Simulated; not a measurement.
# ZnO: the cost of one run

Method: DFT PBEsol, scalar-relativistic, plane waves, PAW.

1 further run of the same task is left out (set aside as unsound or not needed).

### 1 Starting point

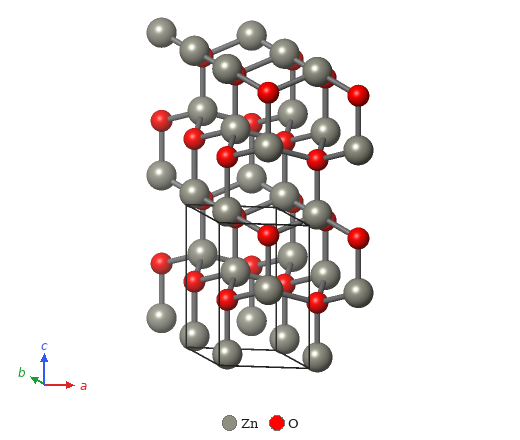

Start, viewed slightly off an axis; zinc grey, oxygen red. 2×3×2 cells are drawn. Atoms on the faces are drawn again on the opposite ones.

Structure file:

```
CELL_PARAMETERS angstrom
3.24940 0.00000 0.00000
-1.62470 2.81406 0.00000
0.00000 0.00000 5.20380
ATOMIC_POSITIONS crystal
Zn 0.33333 0.66667 0.00000
Zn 0.66667 0.33333 0.50000
O 0.33333 0.66667 0.38210
O 0.66667 0.33333 0.88210
```

The structure comes from the Crystallography Open Database.

### 2 A change within the space group

What differs from the listed cell: strain xx, yy, zz, yz, xz, xy = -1.2, -1.2, +1.8, +0.0, +0.0, +0.0 %; atoms moved by 0.03 Å root mean square, at most 0.03 Å.

input.yaml

```yaml
crystal:
  lattice:
    - [3.2111857949, 0.0, 0.0]
    - [-1.6055928974, 2.7809684746, 0.0]
    - [0.0, 0.0, 5.298717312]
  atoms:
    - { symbol: Zn, position: [0.3333333333, 0.6666666667, 0.0057650179] }
    - { symbol: Zn, position: [0.6666666667, 0.3333333333, 0.5057650179] }
    - { symbol: O, position: [0.3333333333, 0.6666666667, 0.3763349821] }
    - { symbol: O, position: [0.6666666667, 0.3333333333, 0.8763349821] }
basis:
  ecutwfc: 420
kpoints:
  mp_grid: { grid: [9, 9, 6] }
hamiltonian:
  xc: pbesol
scf:
  occupations: { method: gaussian, width: 0.02 }
output:
  forces: true
  stress: true
  eigenvalues: true
  populations: true
```

Started as:

```bash
> dft run input.yaml --threads 1 --pin off --max-ram 1331MiB --backend cpu --events-out ev --progress --plain --runs-dir out
```

**Question.** How long does this run take on 1 thread of an x86-64 CPU, shared host, and how much memory does it need?

About 10 s, with a peak of 0.36 GiB.
